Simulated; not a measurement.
System: C.

Input file:

```
crystal:
  lattice:
    - [2.5221, 0.0, 0.0]
    - [-1.26105, 2.1842026709, 0.0]
    - [0.0, 0.0, 4.1186]
  atoms:
    - { symbol: C, position: [0.6666666667, 0.3333333333, 0.9375] }
    - { symbol: C, position: [0.3333333333, 0.6666666667, 0.4375] }
    - { symbol: C, position: [0.6666666667, 0.3333333333, 0.5625] }
    - { symbol: C, position: [0.3333333333, 0.6666666667, 0.0625] }
hamiltonian:
  xc: pbe
  pseudopotentials: { kind: paw }
kpoints:
  mp_grid: { grid: [12, 12, 7] }
scf:
  occupations: { method: gaussian, width: 0.012 }
output:
  forces: true
  stress: true
  eigenvalues: true
  write_density: true
  write_potential: true
  elf: true
  volumetric_format: npy
```

Command:

```sh
dft run input.yaml --threads 2 --pin off --max-ram 5632MiB --backend cpu --events-out ev --progress --plain --runs-dir out
```

Below, planes, directions and counts refer to the conventional cell (a = 2.52 Å, b = 2.52 Å, c = 4.12 Å, α = 90.00°, β = 90.00°, γ = 120.00°).

Space group P6₃/mmc; computed pressure about 3 GPa in this cell.

The calculation used Kohn-Sham DFT of a periodic cell, PBE, built-in PAW.

**Predict the valence pseudo-density and electron localisation function between the atoms.**

C–C (1.54 Å): the density is about 1.6 e/Å³ at the midpoint; the ELF peaks at about 0.95 between the atoms, as expected for localised, covalent bonding.

**Does the calculation give a band gap?**

It is gapped, with a Kohn–Sham gap of 3.4 eV on the k-point mesh (the band edges may lie off the mesh, which would make the gap smaller).

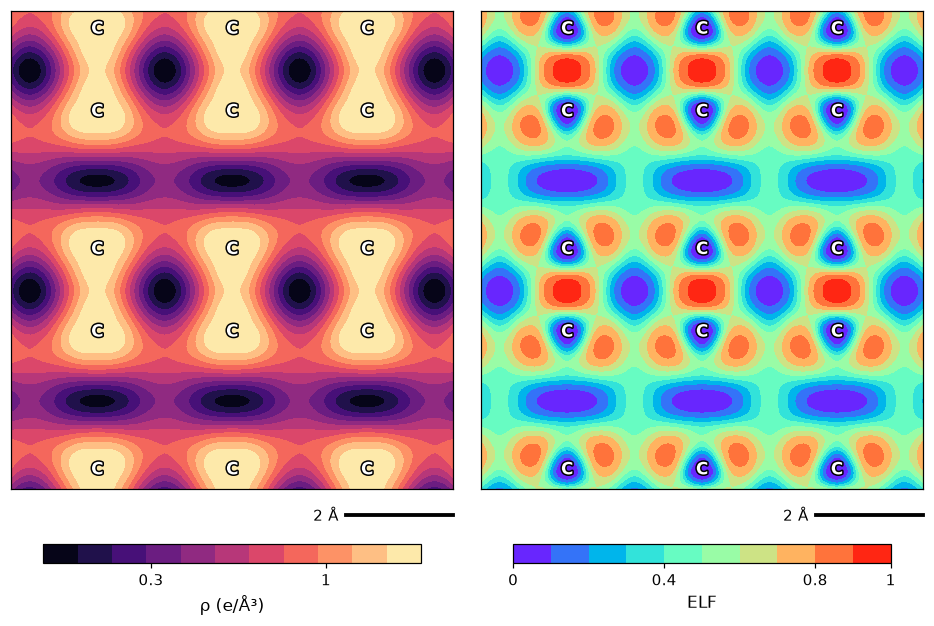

Computed valence pseudo-density and electron localisation function on the (010) plane of the conventional cell, in this order. Atoms just off the plane (C, 0.7 Å away) can leave unmarked features too.

The density is the valence pseudo-density of a PAW calculation; it isn't the true density close to the nuclei.

The PBE single point behind this (4 atoms in its input) took 1.6 s of wall time on 2 threads of Intel Xeon at 2.5 GHz (Skylake/Cascade Lake), with a peak memory of 0.31 GiB. The host was shared, and the program was a development build.
